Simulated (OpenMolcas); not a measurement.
# Cr⁴⁺ among point charges: CASSCF and CASPT2 levels and susceptibility

Aim: the splitting of the states of Cr⁴⁺ in the field of 6 point charges, its lowest levels with spin-orbit coupling and its magnetic susceptibility.

The numbers are computed with OpenMolcas 26.06 (state-averaged CASSCF and CASPT2, spin-orbit coupling by RASSI with atomic mean-field integrals), except any that are marked as measured or tabulated.

**1. Starting point**

* Species: Cr⁴⁺ (chromium, Z = 24, 20 electrons)
* Basis: ANO-RCC-VTZP [6s5p3d2f1g], 59 functions
* Scalar Hamiltonian: DKH2, point nucleus
* Inactive shells: 1s 2s 2p 3s 3p
* Active space: 2 electrons in 5 orbitals (3d)
* Some configurations of this space: 3d²
* Orbitals: optimised for each spin and parity, averaged over all roots

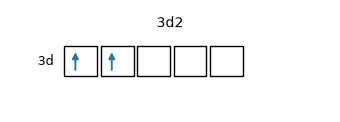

The shells outside the core, filled by Hund's rule for the drawing.

The ion sits among 6 point charges of -1 e arranged as a trigonal prism (D3h), 1.77 Å from the ion, with a polar angle of 44.7° against the regular 49.1°.

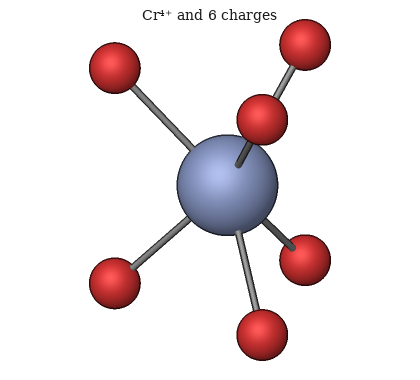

The ion and the point charges (red).

Each step is its own input file, run in one work folder so that later steps find the files of earlier ones. Labels, J, g values, rates, χT and fits are worked out afterwards by a script from the matrices that RASSI stores.

**2. One- and two-electron integrals**

a.inp

```
&GATEWAY
Coord
1

Cr 0.0 0.0 0.0
Basis=ANO-RCC-VTZP
Group=NoSym
NoMove
AngMom=0.0 0.0 0.0
AMFI
XField
6 Angstrom 0
1.244591 0.000000 1.258528 -1.000000
-0.622296 1.077848 1.258528 -1.000000
-0.622296 -1.077848 1.258528 -1.000000
1.244591 0.000000 -1.258528 -1.000000
-0.622296 1.077848 -1.258528 -1.000000
-0.622296 -1.077848 -1.258528 -1.000000
&SEWARD
```

Launch:

```bash
$ OMP_NUM_THREADS=1 MOLCAS_MEM=1689 MOLCAS_PROJECT=a pymolcas a.inp > a.log
```

Log:

```text
Basis set label: CR.ANO-RCC...6S5P3D2F1G.

      Electronic valence basis set:
      ------------------
      Associated Effective Charge  24.000000 au
      Associated Actual Charge     24.000000 au
      Nuclear Model: Point charge

      Shell  nPrim  nBasis  Cartesian Spherical Contaminant
         s      21       6        X
         p      15       5        X
         d      10       3                 X
         f       6       2                 X
         g       4       1                 X
                  Relativistic Douglas-Kroll-Hess integrals:
                    - DKH order of Hamiltonian: 2
                    - DKH order of Properties : 0
                  Atomic mean-field integrals
```

**3. Reference wave functions, triplets, 10 roots**

a.inp

```
&RASSCF
FileOrb=start.orb
Symmetry=1
Spin=3
nActEl=2 0 0
Inactive=9
Ras2=5
CIRoot=10 10 1
SDav=10
CIMx=300
Iter=120 100
PrWF=0.3
OrbListing=Nothing
MaxOrb=0
>>> COPY $Project.JobIph JOB001
```

Launch:

```bash
$ OMP_NUM_THREADS=1 MOLCAS_MEM=1689 MOLCAS_PROJECT=a pymolcas a.inp > a.log
```

start.orb holds the contracted functions of the basis, ordered by shell, or the orbitals of the step before.

Log, shortened:

```text
[...]
      Number of active orbitals                  5
[...]
      Spin quantum number                      1.0
[...]
      Active orbitals                            5
[...]
      Number of CSFs                            10
      Number of root(s) required                10
[...]
      Convergence after 10 iterations
[...]
      Natural orbitals and occupation numbers for root  1
      sym 1:  -0.000000  -0.000000   1.000000   0.000000   1.000000
      Natural orbitals and occupation numbers for root  2
      sym 1:   1.000000   0.000000   1.000000   0.000000   0.000000
      Natural orbitals and occupation numbers for root  3
      sym 1:   0.500001   0.500001  -0.000000   0.499999   0.499999
::    RASSCF root number  1 Total energy:  -1053.18946408
::    RASSCF root number  2 Total energy:  -1053.18946408
::    RASSCF root number  3 Total energy:  -1053.18669327
[...]
::    RASSCF root number  7 Total energy:  -1053.17839328
::    RASSCF root number  8 Total energy:  -1053.10965821
::    RASSCF root number  9 Total energy:  -1053.08570759
::    RASSCF root number 10 Total energy:  -1053.08570757
```

**4. Reference wave functions, singlets, 15 roots**

a.inp

```
&RASSCF
FileOrb=start.orb
Symmetry=1
Spin=1
nActEl=2 0 0
Inactive=9
Ras2=5
CIRoot=15 15 1
SDav=15
CIMx=300
Iter=120 100
PrWF=0.3
OrbListing=Nothing
MaxOrb=0
>>> COPY $Project.JobIph JOB002
```

Log, shortened:

```text
[...]
      Number of active orbitals                  5
[...]
      Spin quantum number                      0.0
[...]
      Active orbitals                            5
[...]
      Number of CSFs                            15
      Number of root(s) required                15
[...]
      Convergence after  8 iterations
[...]
      Natural orbitals and occupation numbers for root  1
      sym 1:   0.696270   0.128223   0.128223   0.351014   0.696270
      Natural orbitals and occupation numbers for root  2
      sym 1:   0.471829   0.528171  -0.000000   0.471829   0.528171
      Natural orbitals and occupation numbers for root  3
      sym 1:  -0.000000   0.471829   0.471829   0.528171   0.528171
::    RASSCF root number  1 Total energy:  -1053.12197560
::    RASSCF root number  2 Total energy:  -1053.11236906
::    RASSCF root number  3 Total energy:  -1053.11236906
[...]
::    RASSCF root number 12 Total energy:  -1053.05422207
::    RASSCF root number 13 Total energy:  -1053.05422205
::    RASSCF root number 14 Total energy:  -1053.05362640
::    RASSCF root number 15 Total energy:  -1052.90417841
```

**5. State interaction with spin-orbit coupling**

a.inp

```
&RASSI
NrOfJobIphs=2 10 15
1 2 3 4 5 6 7 8 9 10
1 2 3 4 5 6 7 8 9 10 11 12 13 14 15
IphNames
JOB001
JOB002
EJob
SpinOrbit
DIPRint=1.0
SOCoupling=1000.0
Subsets=2
Property=9
'ANGMOM' 1 'ANGMOM' 2 'ANGMOM' 3 'MLTPL  1' 1 'MLTPL  1' 2 'MLTPL  1' 3
'AMFI' 1 'AMFI' 2 'AMFI' 3
SOProperty=3
'ANGMOM' 1 'ANGMOM' 2 'ANGMOM' 3
```

Log, shortened:

```text
SPIN-FREE ENERGIES:
  (Shifted by EMIN (a.u.) =      -1053.1894640775)
 SF State       Relative EMIN(au)   Rel lowest level(eV)    D:o, cm**(-1)      L_eff
     1             0.0000000000        0.0000000000              0.0000         3.0
     2             0.0000000009        0.0000000232              0.0002         3.0
     3             0.0027708096        0.0753975692            608.1224         3.0
     4             0.0027813984        0.0756857050            610.4464         3.0
     5             0.0101622863        0.2765298982           2230.3640         3.0
     6             0.0101622897        0.2765299906           2230.3648         3.0
     7             0.0110707983        0.3012517697           2429.7594         2.9
    11             0.0674884773        1.8364550234          14812.0087         2.0
    12             0.0770950128        2.0978621716          16920.3995         2.1
    13             0.0770950135        2.0978621900          16920.3997         2.1
[...]
Eigenvalues of complex Hamiltonian:
   -----------------------------------
  (Shifted by EMIN (a.u.) =      -1053.1894640775)
 SO State       Relative EMIN(au)   Rel lowest level(eV)    D:o, cm**(-1)     J-value
     1            -0.0017364584        0.0000000006              0.0000         2.3
     2            -0.0017364585        0.0000000000              0.0000         2.3
     3            -0.0012389289        0.0135384700            109.1951         1.5
     4            -0.0012389282        0.0135384871            109.1953         1.5
     5             0.0006610838        0.0652404486            526.1997         1.8
     6             0.0006639527        0.0653185145            526.8293         1.8
     7             0.0014877037        0.0877339212            707.6218         2.5
     8             0.0014877039        0.0877339261            707.6218         2.5
     9             0.0035511756        0.1438838538           1160.5015         2.6
    10             0.0035588976        0.1440939799           1162.1963         2.6
    11             0.0049614939        0.1822605693           1470.0306         1.6
[...]
```

These steps took 5.4 s in all on 1 thread of Arm Neoverse V2, shared host.

Spin-free states, with their symmetry labels:

| state | degeneracy | E (cm-1) | free-ion L (%) |
| --- | --- | --- | --- |
| 3E | 2 | 0 | F (100) |
| 3A2 | 1 | 608 | F (100) |
| 3A1 | 1 | 610 | F (100) |
| 3E | 2 | 2230 | F (99) |
| 3A2 | 1 | 2430 | F (91) |
| 1A1 | 1 | 14812 | D (98) |
| 1E | 2 | 16920 | D (98) |
| 1E | 2 | 17257 | D (92) |
| 3A2 | 1 | 17515 | P (91) |
| 1E | 2 | 19473 | G (100) |
| 3E | 2 | 22772 | P (99) |
| 1A1 | 1 | 25085 | G (100) |
| 1A2 | 1 | 25089 | G (100) |
| 1E | 2 | 29011 | G (92) |
| 1E | 2 | 29682 | G (98) |
| 1A1 | 1 | 29813 | G (99) |
| 1A1 | 1 | 62613 | S (99) |

With spin-orbit coupling:

```csv
E (cm-1),Degeneracy,Label,2S+1,g
0.0,2,E,3,0.00 0.00 0.04
109.2,2,E,3,0.00 0.00 3.31
526.2,1,A1,3,
526.8,1,A2,3,
707.6,2,E,3,0.00 0.00 2.73
1161,1,A1,3,
1162,1,A2,3,
1470,2,E,3,0.00 0.00 10.00
2039,1,A1,3,
2345,2,E,3,0.00 0.00 2.77
2453,1,A2,3,
2822,2,E,3,0.00 0.00 5.96
3119,2,E,3,0.00 0.00 3.19
3196,1,A1,3,
15179,1,A1,1,
17142,2,E,1,0.00 0.00 2.35
17616,2,E,1,0.00 0.00 4.01
17912,1,A1,3,
18051,2,E,3,0.00 0.00 3.65
19860,2,E,1,0.00 0.00 8.00
22991,1,A2,3,
22999,1,A1,3,
23173,2,E,3,0.00 0.00 2.00
23346,2,E,3,0.00 0.00 5.99
```

Labels of spin-orbit levels are those of the rotation subgroup (D3 for D3h). Principal g values are given for doublets only; a zero marks a field direction without first-order Zeeman splitting.

Powder χT (cm³ K/mol): 0.00 at 2 K, 0.01 at 5 K, 0.02 at 10 K, 0.04 at 20 K, 0.10 at 50 K, 0.22 at 100 K, 0.33 at 150 K, 0.42 at 200 K, 0.52 at 250 K, 0.61 at 300 K.

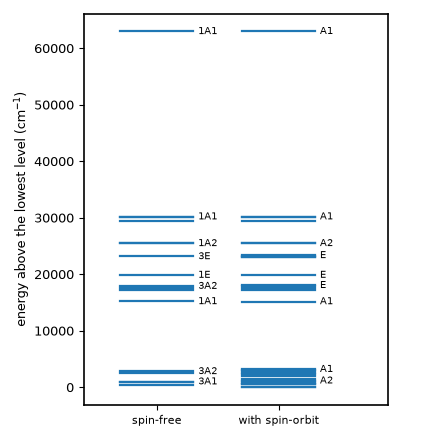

The states in the field without (left) and with (right) spin-orbit coupling.

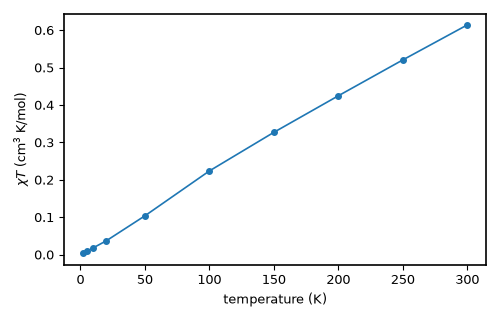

χT against temperature.

**6. CASPT2: IPEA 0.25, imaginary shift 0.1 (closed shells correlated: 3s 3p)**

a.inp

```
>>> COPY JOB001 $Project.JobIph
&CASPT2
Multistate=10 1 2 3 4 5 6 7 8 9 10
NoMult
Frozen=5
IPEA=0.25
Imaginary=0.1
MaxIter=60
WThr=0.0 0.3 0.05
PrWF=0.5
NoMix
>>> COPY JOB002 $Project.JobIph
&CASPT2
Multistate=15 1 2 3 4 5 6 7 8 9 10 11 12 13 14 15
NoMult
Frozen=5
IPEA=0.25
Imaginary=0.1
MaxIter=60
WThr=0.0 0.3 0.05
PrWF=0.5
NoMix
```

Log:

```text
Orbital specifications:
      -----------------------

      Symmetry species                           1
                                                 a
      Frozen orbitals                            5
      Inactive orbitals                          4
      Active orbitals                            5
      Secondary orbitals                        45
      Deleted orbitals                           0
      Number of basis functions                 59
Type of calculation                        SS-CASPT2
      Fock operator                              state-specific
      IPEA shift                                 0.25
      Real shift                                 0.00
      Imaginary shift                            0.10
      The input orbitals will be transformed to quasi-canonical
Reference energy:       -1053.1894640775
      E2 (Non-variational):      -0.2983632452
      Shift correction:          -0.0000605306
      E2 (Variational):          -0.2984237758
      Total energy:           -1053.4878878533
      Residual norm:              0.0000000649
      Reference weight:           0.96226
      Contributions to the CASPT2 correlation energy
      Active & Virtual Only:         -0.0053490224
      One Inactive Excited:          -0.1092007753
      Two Inactive Excited:          -0.1838134476
Reference energy:       -1053.1894640766
      E2 (Non-variational):      -0.2983550238
      Shift correction:          -0.0000605160
      E2 (Variational):          -0.2984155398
      Total energy:           -1053.4878796164
      Residual norm:              0.0000000646
      Reference weight:           0.96226
      Contributions to the CASPT2 correlation energy
      Active & Virtual Only:         -0.0053490224
      One Inactive Excited:          -0.1091753163
      Two Inactive Excited:          -0.1838306852
::    CASPT2 Root  1     Total energy:  -1053.48788785
::    CASPT2 Root  2     Total energy:  -1053.48787962
::    CASPT2 Root  3     Total energy:  -1053.48939080
::    CASPT2 Root  4     Total energy:  -1053.48938630
::    CASPT2 Root  5     Total energy:  -1053.48224448
::    CASPT2 Root  6     Total energy:  -1053.48224453
::    CASPT2 Root  7     Total energy:  -1053.48215783
::    CASPT2 Root  8     Total energy:  -1053.42443254
::    CASPT2 Root  9     Total energy:  -1053.40020593
::    CASPT2 Root 10     Total energy:  -1053.40020594
Orbital specifications:
      -----------------------

      Symmetry species                           1
                                                 a
      Frozen orbitals                            5
      Inactive orbitals                          4
      Active orbitals                            5
      Secondary orbitals                        45
      Deleted orbitals                           0
      Number of basis functions                 59
Type of calculation                        SS-CASPT2
      Fock operator                              state-specific
      IPEA shift                                 0.25
      Real shift                                 0.00
      Imaginary shift                            0.10
      The input orbitals will be transformed to quasi-canonical
Reference energy:       -1053.1219756002
      E2 (Non-variational):      -0.3157381448
      Shift correction:          -0.0000731098
      E2 (Variational):          -0.3158112546
      Total energy:           -1053.4377868547
      Residual norm:              0.0000002490
      Reference weight:           0.95805
      Contributions to the CASPT2 correlation energy
      Active & Virtual Only:         -0.0140746729
      One Inactive Excited:          -0.1080663296
      Two Inactive Excited:          -0.1935971423
Reference energy:       -1053.1123690647
      E2 (Non-variational):      -0.3160971808
      Shift correction:          -0.0000732956
      E2 (Variational):          -0.3161704763
      Total energy:           -1053.4285395410
      Residual norm:              0.0000002096
      Reference weight:           0.95796
      Contributions to the CASPT2 correlation energy
      Active & Virtual Only:         -0.0136350601
      One Inactive Excited:          -0.1093533421
      Two Inactive Excited:          -0.1931087786
::    CASPT2 Root  1     Total energy:  -1053.43778685
::    CASPT2 Root  2     Total energy:  -1053.42853954
::    CASPT2 Root  3     Total energy:  -1053.42853954
::    CASPT2 Root  4     Total energy:  -1053.42533333
::    CASPT2 Root  5     Total energy:  -1053.42549764
::    CASPT2 Root  6     Total energy:  -1053.41114297
::    CASPT2 Root  7     Total energy:  -1053.41110933
::    CASPT2 Root  8     Total energy:  -1053.38963909
::    CASPT2 Root  9     Total energy:  -1053.38962541
::    CASPT2 Root 10     Total energy:  -1053.36980139
::    CASPT2 Root 11     Total energy:  -1053.36995715
::    CASPT2 Root 12     Total energy:  -1053.36492165
::    CASPT2 Root 13     Total energy:  -1053.36492162
::    CASPT2 Root 14     Total energy:  -1053.36467560
::    CASPT2 Root 15     Total energy:  -1053.24541724
```

Time for this run: 4.7 s (1 thread of Arm Neoverse V2, shared host).

SS-CASPT2: lowest energy less the reference's lowest, -0.2999 hartree; reference weights 0.952 to 0.962.

Spin-free states, with their symmetry labels:

| state | degeneracy | E (cm-1) | free-ion L (%) |
| --- | --- | --- | --- |
| 3A2 | 1 | 0 | F (100) |
| 3A1 | 1 | 1 | F (100) |
| 3E | 2 | 331 | F (100) |
| 3E | 2 | 1568 | F (99) |
| 3A2 | 1 | 1587 | F (91) |
| 1A1 | 1 | 11326 | D (98) |
| 1E | 2 | 13355 | D (98) |
| 1E | 2 | 14041 | D (92) |
| 3A2 | 1 | 14257 | P (91) |
| 1E | 2 | 17177 | G (100) |
| 3E | 2 | 19574 | P (99) |
| 1A1 | 1 | 21893 | G (100) |
| 1A2 | 1 | 21896 | G (100) |
| 1E | 2 | 26230 | G (92) |
| 1E | 2 | 27318 | G (98) |
| 1A1 | 1 | 27372 | G (99) |
| 1A1 | 1 | 53546 | S (99) |

With spin-orbit coupling:

| E (cm-1) | Degeneracy | Label | 2S+1 | g |
| --- | --- | --- | --- | --- |
| 0 | 2 | E | 3 | 0.00 0.00 2.21 |
| 490 | 1 | A1 | 3 |  |
| 490 | 1 | A2 | 3 |  |
| 510 | 2 | E | 3 | 0.00 0.00 0.12 |
| 930 | 2 | E | 3 | 0.00 0.00 3.90 |
| 1070 | 2 | E | 3 | 0.00 0.00 10.00 |
| 1350 | 1 | A1 | 3 |  |
| 1350 | 1 | A2 | 3 |  |
| 1510 | 1 | A1 | 3 |  |
| 1840 | 2 | E | 3 | 0.00 0.00 2.98 |
| 2000 | 1 | A2 | 3 |  |
| 2410 | 2 | E | 3 | 0.00 0.00 5.88 |
| 2580 | 2 | E | 3 | 0.00 0.00 2.90 |
| 2640 | 1 | A1 | 3 |  |
| 11910 | 1 | A1 | 1 |  |
| 13840 | 2 | E | 1 | 0.00 0.00 2.21 |
| 14620 | 2 | E | 1 | 0.00 0.00 4.01 |
| 14860 | 1 | A1 | 3 |  |
| 14960 | 2 | E | 3 | 0.00 0.00 3.79 |
| 17780 | 2 | E | 1 | 0.00 0.00 8.00 |
| 20010 | 1 | A2 | 3 |  |
| 20010 | 1 | A1 | 3 |  |
| 20190 | 2 | E | 3 | 0.00 0.00 2.00 |
| 20360 | 2 | E | 3 | 0.00 0.00 5.99 |

Powder χT (cm³ K/mol): 0.16 at 2 K, 0.16 at 5 K, 0.16 at 10 K, 0.18 at 20 K, 0.21 at 50 K, 0.27 at 100 K, 0.34 at 150 K, 0.42 at 200 K, 0.51 at 250 K, 0.60 at 300 K.

**7. The methods side by side**

A. CASSCF
B. SS-CASPT2, IPEA 0.25, imaginary shift 0.1 (closed shells correlated: 3s 3p)

| method | ground state | first state of that spin (cm-1) | first gap with spin-orbit (cm-1) | χT at 300 K |
| --- | --- | --- | --- | --- |
| A | 3E | 3A2 608.1 | 109.2 | 0.61 |
| B | 3A2 | 3A1 0.9876 | 488.0 | 0.60 |

**8. Summary of results**

| quantity | value |
| --- | --- |
| method | SS-CASPT2, IPEA 0.25, imaginary shift 0.1 (closed shells correlated: 3s 3p) |
| spin-free ground state | 3A2, 1-fold in its orbital part |
| first state of the same spin within the active space | 3A1 at 0.988 cm⁻¹ |
| lowest level | 2-fold E, g = 0.00, 0.00, 2.21 |
| next level | 488.0 cm⁻¹ |
| χT at 300 K | 0.60 cm³ K/mol |
| effective moment at 300 K | 2.19 μB |

Cost by method:

| method | time of its own steps | time with the reference |
| --- | --- | --- |
| A. CASSCF | 5.4 s | 5.4 s |
| B. SS-CASPT2, IPEA 0.25, imaginary shift 0.1, +3s 3p | 4.7 s | 10 s |

Times are of one thread on a shared host.

What this shows: The spin-free ground state (3A2) comes to 100 % from free-ion F terms and keeps the highest spin of the shell. χT at 300 K is 0.60, against 1.00 cm³ K/mol for the spin alone, so spin-orbit coupling lowers it. CASPT2 does not keep the components of a term degenerate, and the means are used. The field of point charges can differ much from that of real complexes. Point charges carry no covalency, so the field is a model and not that of real ligands.
